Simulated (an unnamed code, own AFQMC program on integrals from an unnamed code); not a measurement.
**WNH2+ (triplet): AFQMC on the coupled-cluster ladder, def2-SVP**

How near does AFQMC come to the top of the ladder for WNH2+ (triplet)?

The runs use the unnamed code, Gaussian basis, and an in-house AFQMC program on its integrals; all values are calculated; def2-SVP, frozen cores.

Plan: PBE (unrestricted); CCSD(T) on UHF; CCSDT(Q) on UHF; CCSD(T) on UHF; r2SCAN (unrestricted); PBE0 (unrestricted); B3LYP (unrestricted); CCSD(T) on UHF; wB97M-V (unrestricted); B2PLYP (unrestricted); Phaseless AFQMC, CISD trial on UHF; CCSD(T) on ROHF; CCSDT(Q) on ROHF; Phaseless AFQMC, CISD trial on ROHF.

2 further runs of the same task are left out: 2 that didn't finish.

### 1 The geometry

The geometry is a PBE0/def2-TZVP stationary point (not a proven minimum) of the parent state, kept for this charge and spin. No spin-orbit coupling is included. Elements past krypton take def2 core potentials.

4 atoms, charge 1, spin multiplicity 3.

Atoms are counted from 1 here; the program's logs count them from 0.

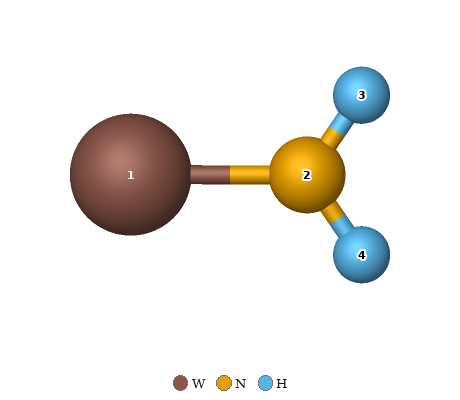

The structure; tungsten brown, nitrogen amber, hydrogen blue; atoms are numbered from 1 in the order of the file.

### 2 PBE (unrestricted)

The input, in.yaml:

```yaml
crystal:
  periodic: [false, false, false]
  atoms:
    - {symbol: W, position_ang: [0.000000, 0.000000, 0.154659]}
    - {symbol: N, position_ang: [0.000000, 0.000000, -1.702344]}
    - {symbol: H, position_ang: [0.000000, 0.842554, -2.276045]}
    - {symbol: H, position_ang: [0.000000, -0.842554, -2.276045]}
basis:
  gaussian: {orbitals: def2-SVP}
total_charge: 1
magnetization: {spin_polarized: true, initial_magnetization: 2}
hamiltonian: {xc: {name: PBE}}
output: {orbitals: {seedname: orbitals}}
```

On the command line:

```
$ dft run in.yaml --threads 1 --pin off --events-out ev --progress --plain --max-ram 5632MiB --backend cpu
```

The program printed:

```text
Functional definition: PBE
  name "PBE"
  cite "Perdew, Burke & Ernzerhof, Phys. Rev. Lett. 77, 3865 (1996) doi:10.1103/PhysRevLett.77.3865"
  parent pbe
  parameter kappa = 0.804
  parameter beta = 0.06672455060314922
  exchange = pbe_x(kappa = kappa, mu = beta*pi^2/3)
  correlation = pbe_c(beta = beta)
595 factors; their error is unknown
mean field evaluation 1: about -3308.3165 eV, gradient 7.5e1 eV
mean field evaluation 2: about -3109.0624 eV, gradient 1.5e2 eV
mean field evaluation 4: about -3324.2570 eV, gradient 4.2e1 eV
mean field evaluation 8: about -3335.2648 eV, gradient 6.9e-1 eV
mean field evaluation 16: about -3335.9212 eV, gradient 1.0e-1 eV
mean field evaluation 32: about -3335.8856 eV, gradient 1.6e-6 eV
mean field evaluation 64: about -3333.7503 eV, gradient 7.7e0 eV
mean field evaluation 96: about -3335.8786 eV, gradient 1.9e-1 eV
mean field evaluation 128: about -3334.1036 eV, gradient 5.1e0 eV
mean field evaluation 160: about -3335.7419 eV, gradient 3.7e0 eV
mean field -3335.88561679 eV, -122.5915352727 hartree, gradient 1.4e-6 eV, S^2 2.915898; 17 other end points of the search recorded, 0 dependent functions left out
reference -3335.88565597 eV, -122.5915367124 hartree; 12, 10 occupied and 44, 46 virtual orbitals, 595 factors
Total energy: -3335.88565597 eV, -122.5915367124 hartree
```

It took 16 s on 1 thread of AMD EPYC 7R13 (Zen 3), shared host; peak memory 1.8 GiB.

From the report: ⟨S²⟩ of the determinant 2.916 (pure triplet: 2.00). The determinant is far from a pure spin state, so its energy mixes those of several spin states (harmless only where they are near-degenerate, as at dissociation).

### 3 CCSD(T) on UHF

in.yaml, as its differences from that of step 2:

```diff
@@ -11,3 +11,2 @@
 magnetization: {spin_polarized: true, initial_magnetization: 2}
-hamiltonian: {xc: {name: PBE}}
-output: {orbitals: {seedname: orbitals}}
+correlation: {method: ccsd_t, electrons: outside_noble_gas, hamiltonian_folder: ham}
```

On the command line:

```
$ dft run in.yaml --threads 1 --pin off --events-out ev --progress --plain --max-ram 16896MiB --backend cuda --devices 0, --max-vram 18GiB
```

The program printed (excerpt; [...] marks lines left out):

```text
Functional definition: HF
  name "HF"
  cite "Fock, Z. Phys. 61, 126 (1930) doi:10.1007/BF01340294"
  parent pbe
[...]
565 factors; integrals over basis functions are off by at most 1.1e-3 eV
[...]
mean field -3310.47506669 eV, -121.6577147803 hartree, gradient 1.4e-6 eV, S^2 3.009100; 24 other end points of the search recorded, 0 dependent functions left out
determinant -3310.47506669 eV, -121.6577147803 hartree, with singles and doubles -3318.14376687 eV, -121.9395343137 hartree
determinant -3310.38750643 eV, -121.6544969999 hartree, with singles and doubles -3318.04366642 eV, -121.9358556901 hartree
determinant -3310.23846847 eV, -121.6490199561 hartree, with singles and doubles -3317.96291306 eV, -121.9328880591 hartree
determinant -3309.96947530 eV, -121.6391346395 hartree, with singles and doubles -3317.82111303 eV, -121.9276770038 hartree
[...]
determinant -3310.23846847 eV, -121.6490199561 hartree, with singles and doubles -3318.31171891 eV, -121.9457064376 hartree
determinant -3309.96947530 eV, -121.6391346395 hartree, with singles and doubles -3318.30803878 eV, -121.9455711951 hartree
determinant -3309.89573691 eV, -121.6364248035 hartree, with singles and doubles -3318.31732526 eV, -121.9459124672 hartree
5 core orbitals not correlated: weight in the atoms' cores, before any rotation towards them, 0.993 or more for the frozen orbitals, at most 0.004 for the correlated occupied ones
reference -3310.47506669 eV, -121.6577147803 hartree; 7, 5 occupied and 44, 46 virtual orbitals, 565 factors
second order -7.09050582 eV of doubles, -0.00000000 eV of singles
cycle   1  -7.93772059 eV  change    1.3e-6 eV  update   3.8e-6
perturbative correction -0.60715701 eV, -0.0223126085 hartree
WARN: the results are in doubt because among natural orbitals the method converges to other amplitudes
Total energy: -3319.01994429 eV, -121.9717332400 hartree
In doubt: among natural orbitals the method converges to other amplitudes
```

Wall time 16 s (1 × NVIDIA H100 80GB HBM3 with 1 thread of AMD EPYC 7R13 (Zen 3), shared host); peak host memory 1.8 GiB.

From the report: ⟨S²⟩ of the determinant 3.009 (pure triplet: 2.00); correlation -8.5449 eV; T1 0.035; largest double amplitude 0.31. The determinant is far from a pure spin state, so its energy mixes those of several spin states (harmless only where they are near-degenerate, as at dissociation). Mind the lines of doubt at the end of the log.

This run also writes the integrals to the folder ham.

### 4 CCSDT(Q) on UHF

in.yaml, as its differences from that of step 3:

```diff
@@ -11,2 +11,2 @@
 magnetization: {spin_polarized: true, initial_magnetization: 2}
-correlation: {method: ccsd_t, electrons: outside_noble_gas, hamiltonian_folder: ham}
+correlation: {method: ccsdt_q, electrons: outside_noble_gas}
```

Same command.

The program printed (excerpt; [...] marks lines left out):

```text
Functional definition: HF
  name "HF"
  cite "Fock, Z. Phys. 61, 126 (1930) doi:10.1007/BF01340294"
  parent pbe
[...]
1061 factors; integrals over basis functions are off by at most 2.1e-7 eV
[...]
mean field -3310.47513069 eV, -121.6577171321 hartree, gradient 1.3e-6 eV, S^2 3.009100; 24 other end points of the search recorded, 0 dependent functions left out
determinant -3310.47513069 eV, -121.6577171321 hartree, with singles and doubles -3318.14381671 eV, -121.9395361455 hartree
determinant -3310.38756984 eV, -121.6544993302 hartree, with singles and doubles -3318.04371612 eV, -121.9358575167 hartree
determinant -3310.23853284 eV, -121.6490223215 hartree, with singles and doubles -3317.96296179 eV, -121.9328898495 hartree
determinant -3309.96953898 eV, -121.6391369797 hartree, with singles and doubles -3317.82116181 eV, -121.9276787964 hartree
[...]
determinant -3309.96953898 eV, -121.6391369797 hartree, with singles and doubles -3318.30808540 eV, -121.9455729083 hartree
determinant -3309.89579951 eV, -121.6364271039 hartree, with singles and doubles -3318.31737599 eV, -121.9459143312 hartree
5 core orbitals not correlated: weight in the atoms' cores, before any rotation towards them, 0.993 or more for the frozen orbitals, at most 0.004 for the correlated occupied ones
reference -3310.47513069 eV, -121.6577171321 hartree; 7, 5 occupied and 44, 46 virtual orbitals, 1061 factors
second order -7.09051318 eV of doubles, -0.00000000 eV of singles
cycle   1  -7.15125826 eV  change   -6.1e-2 eV  update   1.2e-1
[...]
cycle  43  -8.70896595 eV  change   -2.8e-7 eV  update   2.7e-7
perturbative correction -0.04081295 eV, -0.0014998484 hartree
WARN: the results are in doubt because among natural orbitals full CI differs from the method by +1.517 eV
Total energy: -3319.22490959 eV, -121.9792655760 hartree
In doubt: among natural orbitals full CI differs from the method by +1.517 eV
```

It took 15 s on 1 × NVIDIA H100 80GB HBM3 with 1 thread of AMD EPYC 7R13 (Zen 3), shared host; peak host memory 1.8 GiB.

From the report: ⟨S²⟩ of the determinant 3.009 (pure triplet: 2.00); correlation -8.7498 eV; T1 0.049; largest double amplitude 0.58. The determinant is far from a pure spin state, so its energy mixes those of several spin states (harmless only where they are near-degenerate, as at dissociation). Mind the lines of doubt at the end of the log.

### 5 CCSD(T) on UHF

in.yaml, as its differences from that of step 4:

```diff
@@ -8,5 +8,5 @@
 basis:
-  gaussian: {orbitals: def2-SVP}
+  gaussian: {orbitals: def2-TZVPP}
 total_charge: 1
 magnetization: {spin_polarized: true, initial_magnetization: 2}
-correlation: {method: ccsdt_q, electrons: outside_noble_gas}
+correlation: {method: ccsd_t, electrons: outside_noble_gas}
```

The command is unchanged.

The program printed (excerpt; [...] marks lines left out):

```text
Functional definition: HF
  name "HF"
  cite "Fock, Z. Phys. 61, 126 (1930) doi:10.1007/BF01340294"
  parent pbe
[...]
718 factors; integrals over basis functions are off by at most 1.4e-3 eV
[...]
mean field -3312.69740562 eV, -121.7393842294 hartree, gradient 2.4e-8 eV, S^2 3.006716; 24 other end points of the search recorded, 0 dependent functions left out
determinant -3312.69740562 eV, -121.7393842294 hartree, with singles and doubles -3322.05681108 eV, -122.0833360363 hartree
determinant -3312.63593101 eV, -121.7371250795 hartree, with singles and doubles -3321.96308832 eV, -122.0798917883 hartree
determinant -3312.52981412 eV, -121.7332253557 hartree, with singles and doubles -3321.91929653 eV, -122.0782824695 hartree
determinant -3312.46126108 eV, -121.7307060778 hartree, with singles and doubles -3321.89309209 eV, -122.0773194741 hartree
[...]
determinant -3312.20656796 eV, -121.7213462782 hartree, with singles and doubles -3321.92215153 eV, -122.0783873889 hartree
determinant -3312.15535123 eV, -121.7194640981 hartree, with singles and doubles -3321.92495788 eV, -122.0784905206 hartree
[...]
5 core orbitals not correlated: weight in the atoms' cores, before any rotation towards them, 0.995 or more for the frozen orbitals, at most 0.004 for the correlated occupied ones
reference -3312.20656796 eV, -121.7213462783 hartree; 7, 5 occupied and 103, 105 virtual orbitals, 718 factors
second order -8.85807093 eV of doubles, -0.00000000 eV of singles
cycle   1  -9.71558189 eV  change    1.7e-6 eV  update   1.5e-5
cycle   2  -9.71558296 eV  change   -1.1e-6 eV  update   5.5e-6
perturbative correction -0.92659450 eV, -0.0340517197 hartree
WARN: the results are in doubt because among natural orbitals the method converges to other amplitudes
Total energy: -3322.84874541 eV, -122.1124390862 hartree
In doubt: among natural orbitals the method converges to other amplitudes
```

Wall time 19 s (1 × NVIDIA H100 80GB HBM3 with 1 thread of AMD EPYC 7R13 (Zen 3), shared host); peak host memory 1.8 GiB.

From the report: ⟨S²⟩ of the determinant 3.018 (pure triplet: 2.00); correlation -10.6422 eV; T1 0.036; largest double amplitude 0.32. The determinant is far from a pure spin state, so its energy mixes those of several spin states (harmless only where they are near-degenerate, as at dissociation). The program marks this result as in doubt; its last lines say why.

### 6 r2SCAN (unrestricted)

in.yaml, as its differences from that of step 5:

```diff
@@ -8,5 +8,5 @@
 basis:
-  gaussian: {orbitals: def2-TZVPP}
+  gaussian: {orbitals: def2-SVP}
 total_charge: 1
 magnetization: {spin_polarized: true, initial_magnetization: 2}
-correlation: {method: ccsd_t, electrons: outside_noble_gas}
+hamiltonian: {xc: {name: r2SCAN}}
```

On the command line:

```
$ dft run in.yaml --threads 1 --pin off --events-out ev --progress --plain --max-ram 5632MiB --backend cpu
```

The program printed (excerpt; [...] marks lines left out):

```text
Functional definition: r2SCAN
  name "r2SCAN"
  cite "Furness, Kaplan, Ning, Perdew & Sun, J. Phys. Chem. Lett. 11, 8208 (2020) doi:10.1021/acs.jpclett.0c02405"
  cite "Furness, Kaplan, Ning, Perdew & Sun, J. Phys. Chem. Lett. 11, 9248 (2020) doi:10.1021/acs.jpclett.0c03077"
  parent r2scan
[...]
595 factors; their error is unknown
[...]
mean field -3336.92600766 eV, -122.6297689318 hartree, gradient 1.8e-6 eV, S^2 2.958339; 16 other end points of the search recorded, 0 dependent functions left out
reference -3336.92602952 eV, -122.6297697352 hartree; 12, 10 occupied and 44, 46 virtual orbitals, 595 factors
Total energy: -3336.92602952 eV, -122.6297697352 hartree
```

Wall time 49 s (1 thread of AMD EPYC 7R13 (Zen 3), shared host); peak memory 1.8 GiB.

From the report: ⟨S²⟩ of the determinant 2.958 (pure triplet: 2.00). The determinant is far from a pure spin state, so its energy mixes those of several spin states (harmless only where they are near-degenerate, as at dissociation).

### 7 PBE0 (unrestricted)

in.yaml, as its differences from that of step 6:

```diff
@@ -11,2 +11,3 @@
 magnetization: {spin_polarized: true, initial_magnetization: 2}
-hamiltonian: {xc: {name: r2SCAN}}
+hamiltonian: {xc: {name: PBE0}}
+output: {orbitals: {seedname: orbitals}}
```

Same command.

The program printed (excerpt; [...] marks lines left out):

```text
Functional definition: PBE0
  name "PBE0"
  cite "Adamo & Barone, J. Chem. Phys. 110, 6158 (1999) doi:10.1063/1.478522"
  cite "Perdew, Burke & Ernzerhof, Phys. Rev. Lett. 77, 3865 (1996) doi:10.1103/PhysRevLett.77.3865"
  parent pbe
[...]
565 factors; integrals over basis functions are off by at most 1.1e-3 eV
[...]
mean field -3334.65037087 eV, -122.5461408222 hartree, gradient 1.3e-6 eV, S^2 2.946618; 13 other end points of the search recorded, 0 dependent functions left out
reference -3334.65040046 eV, -122.5461419097 hartree; 12, 10 occupied and 44, 46 virtual orbitals, 565 factors
Total energy: -3334.65040046 eV, -122.5461419097 hartree
```

Run time: 16 s. Hardware: 1 thread of AMD EPYC 7R13 (Zen 3), shared host; peak memory 1.8 GiB.

From the report: ⟨S²⟩ of the determinant 2.947 (pure triplet: 2.00). The determinant is far from a pure spin state, so its energy mixes those of several spin states (harmless only where they are near-degenerate, as at dissociation).

### 8 B3LYP (unrestricted)

in.yaml, as its differences from that of step 7:

```diff
@@ -11,3 +11,2 @@
 magnetization: {spin_polarized: true, initial_magnetization: 2}
-hamiltonian: {xc: {name: PBE0}}
-output: {orbitals: {seedname: orbitals}}
+hamiltonian: {xc: {name: B3LYP}}
```

Launched as before.

The program printed (excerpt; [...] marks lines left out):

```text
Functional definition: B3LYP
  name "B3LYP"
  cite "Stephens, Devlin, Chabalowski & Frisch, J. Phys. Chem. 98, 11623 (1994) doi:10.1021/j100096a001"
  cite "Becke, Phys. Rev. A 38, 3098 (1988) doi:10.1103/PhysRevA.38.3098"
  cite "Lee, Yang & Parr, Phys. Rev. B 37, 785 (1988) doi:10.1103/PhysRevB.37.785"
  cite "Vosko, Wilk & Nusair, Can. J. Phys. 58, 1200 (1980) doi:10.1139/p80-159"
[...]
565 factors; integrals over basis functions are off by at most 1.1e-3 eV
[...]
mean field -3337.30723398 eV, -122.6437787406 hartree, gradient 4.4e-6 eV, S^2 2.905646; 11 other end points of the search recorded, 0 dependent functions left out
reference -3337.30743170 eV, -122.6437860067 hartree; 12, 10 occupied and 44, 46 virtual orbitals, 565 factors
Total energy: -3337.30743170 eV, -122.6437860067 hartree
```

Wall time 18 s (1 thread of AMD EPYC 7R13 (Zen 3), shared host); peak memory 1.8 GiB.

From the report: ⟨S²⟩ of the determinant 2.906 (pure triplet: 2.00). The determinant is far from a pure spin state, so its energy mixes those of several spin states (harmless only where they are near-degenerate, as at dissociation).

### 9 CCSD(T) on UHF

in.yaml, as its differences from that of step 8:

```diff
@@ -8,5 +8,5 @@
 basis:
-  gaussian: {orbitals: def2-SVP}
+  gaussian: {orbitals: "def2-QZVPP.json"}
 total_charge: 1
 magnetization: {spin_polarized: true, initial_magnetization: 2}
-hamiltonian: {xc: {name: B3LYP}}
+correlation: {method: ccsd_t, electrons: outside_noble_gas}
```

On the command line:

```
$ dft run in.yaml --threads 1 --pin off --events-out ev --progress --plain --max-ram 16896MiB --backend cuda --devices 0, --max-vram 18GiB
```

The program printed (excerpt; [...] marks lines left out):

```text
Functional definition: HF
  name "HF"
  cite "Fock, Z. Phys. 61, 126 (1930) doi:10.1007/BF01340294"
  parent pbe
[...]
1204 factors; integrals over basis functions are off by at most 1.3e-3 eV
[...]
mean field -3312.81388242 eV, -121.7436646731 hartree, gradient 2.0e-6 eV, S^2 3.006200; 23 other end points of the search recorded, 0 dependent functions left out
determinant -3312.81388242 eV, -121.7436646731 hartree, with singles and doubles -3322.73021824 eV, -122.1080832928 hartree
determinant -3312.75644820 eV, -121.7415540044 hartree, with singles and doubles -3322.64054308 eV, -122.1047877916 hartree
determinant -3312.64969772 eV, -121.7376309966 hartree, with singles and doubles -3322.59578769 eV, -122.1031430615 hartree
determinant -3312.57603574 eV, -121.7349239688 hartree, with singles and doubles -3322.56872234 eV, -122.1021484282 hartree
[...]
determinant -3312.32719952 eV, -121.7257794062 hartree, with singles and doubles -3322.47176880 eV, -122.0985854510 hartree
determinant -3312.27973835 eV, -121.7240352407 hartree, with singles and doubles -3322.47353797 eV, -122.0986504669 hartree
[...]
5 core orbitals not correlated: weight in the atoms' cores, before any rotation towards them, 0.995 or more for the frozen orbitals, at most 0.004 for the correlated occupied ones
reference -3312.32719952 eV, -121.7257794063 hartree; 7, 5 occupied and 186, 188 virtual orbitals, 1204 factors
second order -9.42312795 eV of doubles, -0.00000000 eV of singles
cycle   1  -10.14457184 eV  change   -2.6e-6 eV  update   1.4e-5
[...]
cycle   6  -10.14458144 eV  change   -2.0e-6 eV  update   2.4e-6
perturbative correction -0.93923076 eV, -0.0345160940 hartree
WARN: the results are in doubt because among natural orbitals the method converges to other amplitudes
Total energy: -3323.41101173 eV, -122.1331019921 hartree
In doubt: among natural orbitals the method converges to other amplitudes
```

Run time: 60 s. Hardware: 1 × NVIDIA H100 80GB HBM3 with 1 thread of AMD EPYC 7R13 (Zen 3), shared host; peak host memory 1.8 GiB.

From the report: ⟨S²⟩ of the determinant 3.019 (pure triplet: 2.00); correlation -11.0838 eV; T1 0.035; largest double amplitude 0.27. The determinant is far from a pure spin state, so its energy mixes those of several spin states (harmless only where they are near-degenerate, as at dissociation). The program marks this result as in doubt; its last lines say why.

### 10 wB97M-V (unrestricted)

in.yaml, as its differences from that of step 9:

```diff
@@ -8,5 +8,6 @@
 basis:
-  gaussian: {orbitals: "def2-QZVPP.json"}
+  gaussian: {orbitals: def2-SVP}
 total_charge: 1
 magnetization: {spin_polarized: true, initial_magnetization: 2}
-correlation: {method: ccsd_t, electrons: outside_noble_gas}
+hamiltonian: {xc: {name: wB97M-V}}
+output: {orbitals: {seedname: orbitals}}
```

On the command line:

```
$ dft run in.yaml --threads 1 --pin off --events-out ev --progress --plain --max-ram 5632MiB --backend cpu
```

The program printed (excerpt; [...] marks lines left out):

```text
Functional definition: wB97M-V
  name "wB97M-V"
  cite "Mardirossian & Head-Gordon, J. Chem. Phys. 144, 214110 (2016) doi:10.1063/1.4952647"
  cite "Becke, J. Chem. Phys. 107, 8554 (1997) doi:10.1063/1.475007"
  cite "Vydrov & Van Voorhis, J. Chem. Phys. 133, 244103 (2010) doi:10.1063/1.3521275"
  # Of w^i u^j: cxij and so on, Table III.
[...]
  gx(w, u) = 1 - cx + cx01*u + cx10*w
  gss(w, u) = css00 + css04*u^4 + css10*w + css20*w^2 + css43*w^4*u^3
  gos(w, u) = cos00 + cos10*w + (cos20 + cos21*u)*w^2 + (cos60 + cos61*u)*w^6
[...]
      + integral(e_c_pw_mod_opposite_spin*gos(b97_w_opposite, b97_u_opposite)) + vv10(b, c)
610 factors; their error is unknown
146 factors; integrals over basis functions are off by at most 7.1e-4 eV
[...]
mean field -3333.33631408 eV, -122.4978501261 hartree, gradient 2.8e-6 eV, S^2 2.862294; 11 other end points of the search recorded, 0 dependent functions left out
reference -3333.33635924 eV, -122.4978517855 hartree; 12, 10 occupied and 44, 46 virtual orbitals, 610 factors
Total energy: -3333.33635924 eV, -122.4978517855 hartree
```

It took 56 s on 1 thread of AMD EPYC 7R13 (Zen 3), shared host; peak memory 1.8 GiB.

From the report: ⟨S²⟩ of the determinant 2.862 (pure triplet: 2.00). The determinant is far from a pure spin state, so its energy mixes those of several spin states (harmless only where they are near-degenerate, as at dissociation).

### 11 B2PLYP (unrestricted)

in.yaml, as its differences from that of step 10:

```diff
@@ -11,3 +11,3 @@
 magnetization: {spin_polarized: true, initial_magnetization: 2}
-hamiltonian: {xc: {name: wB97M-V}}
-output: {orbitals: {seedname: orbitals}}
+hamiltonian: {xc: {name: B2PLYP}}
+correlation: {electrons: outside_noble_gas}
```

The command is unchanged.

The program printed (excerpt; [...] marks lines left out):

```text
Functional definition: B2PLYP
  name "B2PLYP"
  cite "Grimme, J. Chem. Phys. 124, 034108 (2006) doi:10.1063/1.2148954"
  cite "Becke, Phys. Rev. A 38, 3098 (1988) doi:10.1103/PhysRevA.38.3098"
  cite "Lee, Yang & Parr, Phys. Rev. B 37, 785 (1988) doi:10.1103/PhysRevB.37.785"
[...]
565 factors; integrals over basis functions are off by at most 1.1e-3 eV
[...]
mean field -3327.07951124 eV, -122.2679168626 hartree, gradient 1.7e-6 eV, S^2 2.953912; 13 other end points of the search recorded, 0 dependent functions left out
5 core orbitals not correlated: weight in the atoms' cores, before any rotation towards them, 0.995 or more for the frozen orbitals, at most 0.002 for the correlated occupied ones
reference -3327.07963496 eV, -122.2679214093 hartree; 7, 5 occupied and 44, 46 virtual orbitals, 565 factors
second order -9.18403438 eV of doubles, -0.00000000 eV of singles
Total energy: -3329.55932424 eV, -122.3590483096 hartree
```

Wall time 20 s (1 thread of AMD EPYC 7R13 (Zen 3), shared host); peak memory 1.8 GiB.

From the report: ⟨S²⟩ of the determinant 2.954 (pure triplet: 2.00). The determinant is far from a pure spin state, so its energy mixes those of several spin states (harmless only where they are near-degenerate, as at dissociation).

[end of part 1 of 2]
